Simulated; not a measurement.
# ZnCu₂SnS₄: a superstructure and its bands

ZnCu₂SnS₄ (space group I4̄, No. 82), a = 5.434 Å and c = 10.850 Å. Its primitive cell is four times as large as that of a simpler lattice with two atoms a cell, if the elements that take turns on its sites are counted as one. The map shows how much of each wave vector k of the small cell the states hold. For this picture levels are drawn 120 meV wide (full width at half height); bright means much weight. Calculated with the PBEsol functional (a plane-wave cutoff of 420 eV and 6 × 6 × 6 k-points). Zero is the highest filled state on the path. Labels are those of the small cell's zone, taken as ideal.

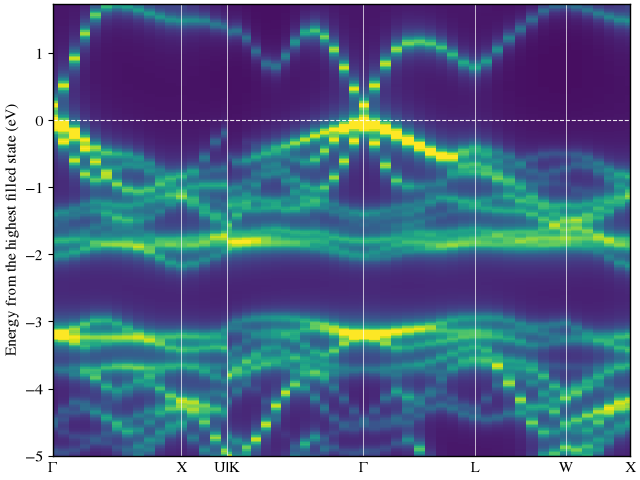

Between −5.0 eV and the highest filled state on the path, 2 % of the weight lies in levels that hold at least 0.8 of a state (levels at one energy counted together), and 75 % in levels under half. Levels that share a state thus hold most of the filled weight in this range. Deeper bands aren't counted, and may be mixed less or more. The gap on this path is 0.23 eV.

## Read from the plot

1. Why are some of the bands faint?

## Answers

1. The true cell is four times as large, so four wave vectors of the small cell fold onto one, and the order mixes their states. A state's shares over them add up to one. A state that is faint here has its weight at the others.

Gaps from this functional are too small as a rule. The run has no spin–orbit coupling, which matters for Sn.

Cost of the run (SCF, states at listed k-points, bands and DOS, PBEsol, ZnCu2SnS4, 8 atoms, k-mesh 6×6×6, cutoff 420 eV, dense mesh 10×10×10): 36 s of wall time on 4 threads of Intel Xeon Platinum 8375C at 2.90GHz (Ice Lake), shared host.
